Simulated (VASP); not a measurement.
# Electron bands of PbF₂ by LDA, PBE and r²SCAN

Fluorocronite (PbF₂) (space group Fm3̄m, No. 225); a = 5.931 Å. The same cell and path were run with LDA, PBE and r²SCAN in VASP. Each set has its zero at its own valence-band top.

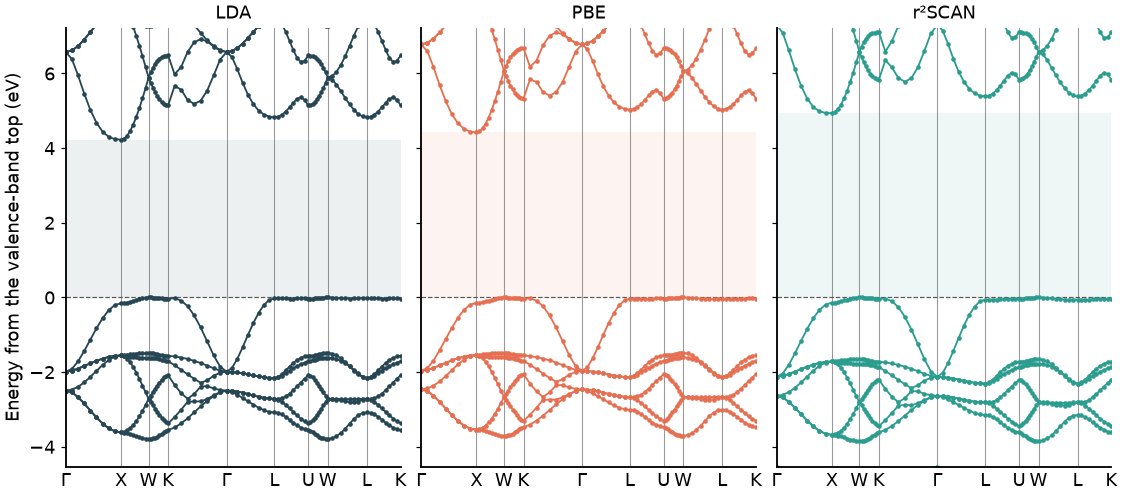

| functional | gap on the path (eV) | smallest vertical gap (eV) | valence top | conduction bottom |
| --- | --- | --- | --- | --- |
| LDA | 4.22 | 4.38 | W | X |
| PBE | 4.42 | 4.57 | W | X |
| r²SCAN | 4.93 | 5.08 | W | X |

r²SCAN gives the widest gap on this path, 4.93 eV, and LDA the narrowest, 4.22 eV: 0.71 eV apart. Both band edges stay at the same points. Spin–orbit coupling is left out; with Pb in the crystal it would split and shift some of these bands, gaps included.

Unless a measurement is named, the values are calculated.

Measured cost of the runs behind these results (VASP, SCF and bands, PbF2, 3 atoms, k-mesh 6×6×6, cutoff 460 eV), all on 4 MPI ranks of AMD EPYC 7R43 (Zen 3), shared host:

| level | wall time |
| --- | --- |
| LDA | 19 s |
| PBE | 21 s |
| r2SCAN | 78 s |
